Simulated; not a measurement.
# GeI₂: infrared lines

GeI₂, trigonal, space group P3̄m1 (No. 164); a = 4.195 Å and c = 6.908 Å. The modes were computed with PBEsol by linear response (a plane-wave cutoff of 420 eV and 9 × 9 × 4 k-points), at the computed lattice constants. Each line is drawn with a width of 4 cm⁻¹, chosen for the plot; the lines are those of transverse modes, and the longitudinal ones of polar modes lie higher.

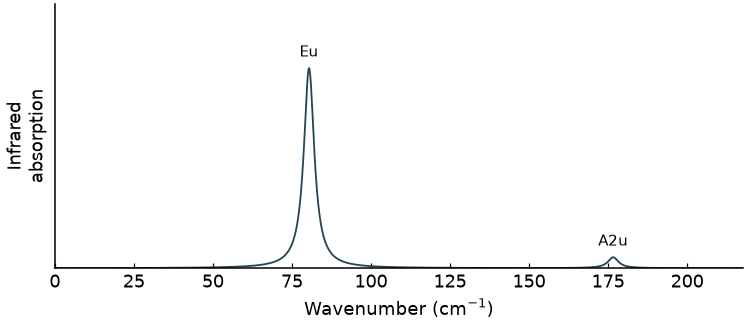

Of the 9 modes at the zone centre three are acoustic. The other 6 lie at four frequencies. In the infrared spectrum the Eu mode at 80.4 cm⁻¹ stands out.

```
frequency (cm⁻¹)  modes  symmetry  infrared (strongest = 100)
            80.4      2        Eu                         100
            85.7      2        Eg                           0
            99.7      1       A1g                           0
           176.6      1       A2u                         5.5
```

Its layers are held together partly by dispersion forces, which PBEsol leaves out, so spacings and soft modes between them are uncertain.

The run (DFPT phonons, PBEsol, GeI2, 3 atoms, k-mesh 9×9×4, cutoff 420 eV) took 3.7 min on 2 threads of Arm Neoverse V2, shared host.
